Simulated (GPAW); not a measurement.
The Cu K edge of atom 3 in CuI (Cmcm), with 2 Cu at 2.46 Å, 2 I at 2.58 Å and 1 I at 2.59 Å (5-fold, site symmetry m2m), was computed in 2 ways: full core hole (charged cell) and no core hole. Program and functional: GPAW, LDA, Gaussian full width 1.55 eV up to 4 eV, rising linearly to 3.5 eV at 25 eV; cells of 4 and 8 atoms (the run without a hole in the smaller).

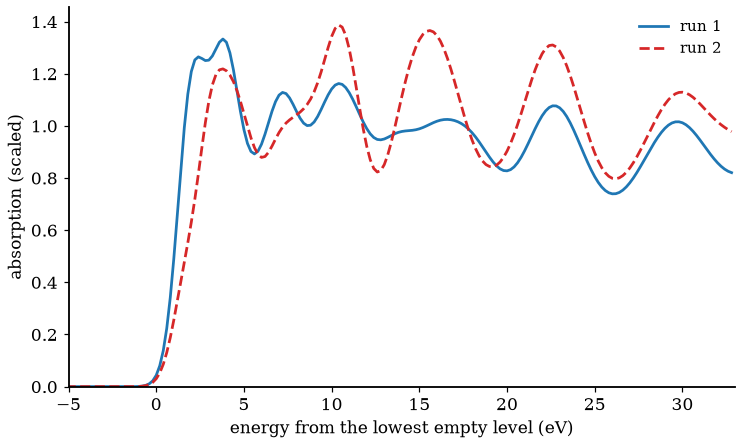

Each run is counted from its own lowest empty level or Fermi level and scaled to a mean of 1 over its first 20 eV.

**Question.** Which run is which?

Run 1: full core hole (charged cell) (area from −2 to 6 eV 5.8, main maxima 3.8 eV (1.33), 7.2 eV (1.13), 10.4 eV (1.16) and 22.6 eV (1.08)). Run 2: no core hole (area from −2 to 6 eV 4.7, main maxima 3.8 eV (1.22), 10.4 eV (1.39), 15.6 eV (1.37) and 22.6 eV (1.31)). With each curve scaled to its own mean, the area from −2 to 6 eV with the hole is 5.8 against 4.7, and the centre of weight from −1 to 20 eV moves by -0.7 eV: the hole pulls the absorber's empty states down.

Measured cost of the runs behind these results (GPAW, LDA, CuI, cutoff 430 eV), all on 4 MPI ranks of Intel Xeon Platinum 8375C at 2.90GHz (Ice Lake), shared host:

| run | atoms | k-mesh | spectrum's k-mesh | empty bands | core hole | wall time |
| --- | --- | --- | --- | --- | --- | --- |
| SCF | 4 | 5×5×6 | – | – | – | 14 s |
| core-level spectrum | 4 | 5×5×6 | 3×3×4 | 74 | – | 21 s |
| core-level spectrum | 8 | 3×3×3 | 3×3×3 | 145 | FCH | 53 s |

[Hosts, paths, dates, database ids (printed as entryN), source tags and the programs' standing remarks are cut or masked in the printed files.]

[Lists of maxima count a maximum above −3 eV only where it reaches 4 % of the highest in the window and stands out from its surroundings by 2 % of it (1.5 % where it reaches 55 %); shoulders and weaker maxima are passed over, and of the rest the first, up to two pre-edge ones and the few strongest are named.]
